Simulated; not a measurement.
Single-point calculation of C2H7B (charge −1)

- system: C2H7B, charge −1, multiplicity 2
- method: UKS RPBE/6-31++G**

The geometry comes from this level: PBE-D4/def2-TZVP. Figures and captions count atoms from 1; the log counts them from 0 in places.

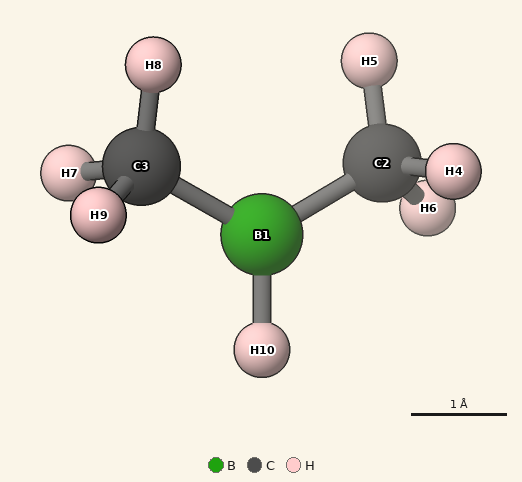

The input geometry (ball-and-stick view, seen at a tilt; atoms are numbered from 1 in the order of the input). Bond lengths as drawn: B–C 1.56 Å, B–H 1.21 Å and C–H 1.10 to 1.11 Å.

Summary

- outcome: converged
- total energy: −2864.4834 eV
- ⟨S²⟩: 0.750
- SCF solution under orbital rotations: stable
- largest force (length of the vector): 0.414 eV/Å
- hardware: 2 threads of Arm Neoverse V1, 23 GiB of memory available, shared host
- wall time: 7.5 s (CPU time 15 s)
- peak memory: 0.19 GiB

Input file
```yaml
crystal:
  periodic: [false, false, false]
  atoms:
    - {symbol: B, position_ang: [-0.287171, -0.490185, -0.015133]}
    - {symbol: C, position_ang: [1.273088, -0.552682, -0.001273]}
    - {symbol: C, position_ang: [-1.100686, 0.842742, 0.006376]}
    - {symbol: H, position_ang: [1.549880, -0.817431, 1.040397]}
    - {symbol: H, position_ang: [1.784092, 0.393560, -0.232002]}
    - {symbol: H, position_ang: [1.692370, -1.364040, -0.615354]}
    - {symbol: H, position_ang: [-1.478154, 0.981900, -1.027692]}
    - {symbol: H, position_ang: [-0.523234, 1.744174, 0.258423]}
    - {symbol: H, position_ang: [-2.008443, 0.795219, 0.627397]}
    - {symbol: H, position_ang: [-0.901743, -1.533247, -0.041138]}
basis:
  gaussian: {orbitals: "6-31++G**"}
total_charge: -1
magnetization: {spin_polarized: true, initial_magnetization: 1}
hamiltonian: {xc: {name: RPBE}}
scf: {omitted_lower_state_checks: [starts]}
output: {forces: true}
```

Command:
```bash
dft run in.yaml --threads 2 --pin off --events-out ev --progress --plain --max-ram 4352MiB
```

Output
```
Functional definition: RPBE
  name "RPBE"
  cite "Hammer, Hansen & Nørskov, Phys. Rev. B 59, 7413 (1999) doi:10.1103/PhysRevB.59.7413"
  cite "Perdew, Burke & Ernzerhof, Phys. Rev. Lett. 77, 3865 (1996) doi:10.1103/PhysRevLett.77.3865"
  parameter kappa = 0.804
  parameter beta = 0.06672455060314922
  exchange = rpbe_x(kappa = kappa, mu = beta*pi^2/3)
  correlation = pbe_c(beta = beta)
these checks for a lower state are left out or cut short: starts
1003 factors; their error is unknown
mean field evaluation 1: about -2853.3313 eV, gradient 4.3e1 eV
mean field evaluation 2: about -2741.2809 eV, gradient 1.2e2 eV
mean field evaluation 4: about -2862.7554 eV, gradient 1.6e1 eV
mean field evaluation 8: about -2864.5406 eV, gradient 6.8e-2 eV
mean field evaluation 16: about -2864.4825 eV, gradient 2.4e-2 eV
mean field evaluation 32: about -2864.4833 eV, gradient 2.5e-5 eV
mean field -2864.48334375 eV, -105.2678212662 hartree, gradient 2.4e-6 eV, S^2 0.750172; 0 other end points of the search recorded, 0 dependent functions left out
the calculation of the forces begins
reference -2864.48338329 eV, -105.2678227193 hartree; 13, 12 occupied and 86, 87 virtual orbitals, 1003 factors
Total energy: -2864.48338329 eV, -105.2678227193 hartree
Atom 0 at    -0.287171    -0.490185    -0.015133 Å, force    -0.073465    -0.208243    -0.349942 eV/Å
Atom 1 at     1.273088    -0.552682    -0.001273 Å, force     0.121982    -0.019828    -0.103517 eV/Å
Atom 2 at    -1.100686     0.842742     0.006376 Å, force    -0.122760     0.126450    -0.121325 eV/Å
Atom 3 at     1.549880    -0.817431     1.040397 Å, force     0.182510    -0.059527     0.357300 eV/Å
Atom 4 at     1.784092     0.393560    -0.232002 Å, force     0.094277     0.058646    -0.030149 eV/Å
Atom 5 at     1.692370    -1.364040    -0.615354 Å, force     0.097617    -0.084997    -0.087901 eV/Å
Atom 6 at    -1.478154     0.981900    -1.027692 Å, force    -0.014409     0.060384    -0.027104 eV/Å
Atom 7 at    -0.523234     1.744174     0.258423 Å, force     0.062387     0.177140     0.050001 eV/Å
Atom 8 at    -2.008443     0.795219     0.627397 Å, force    -0.294022     0.057235     0.206605 eV/Å
Atom 9 at    -0.901743    -1.533247    -0.041138 Å, force    -0.054115    -0.107261     0.106032 eV/Å
Dipole moment:     0.063797     0.103542     0.069704 e Å
Checks for a lower state left out: starts
```

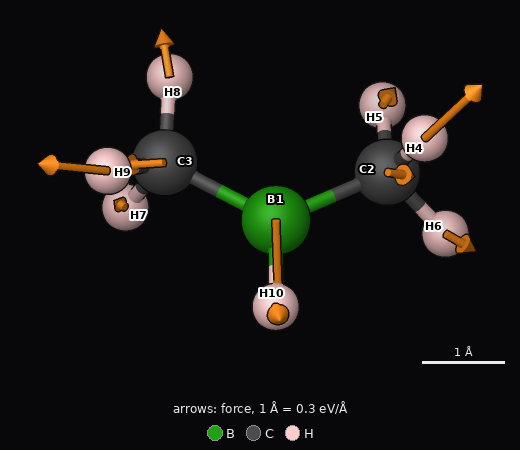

Forces on the atoms as orange arrows (ball-and-stick view, seen at a tilt; atoms are numbered from 1 in the order of the input). The largest act on B1 (0.41 eV/Å); H4 (0.41 eV/Å); H9 (0.36 eV/Å); C3 (0.21 eV/Å), among others. The geometry is not a stationary point of this energy.

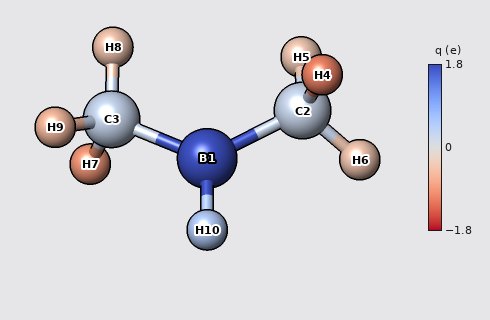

Mulliken charges, as the colour of each atom (ball-and-stick view, seen at a tilt; atoms are numbered from 1 in the order of the input). By element: B +1.76, C +0.23 to +0.26 and H −1.09 to +0.49 e.
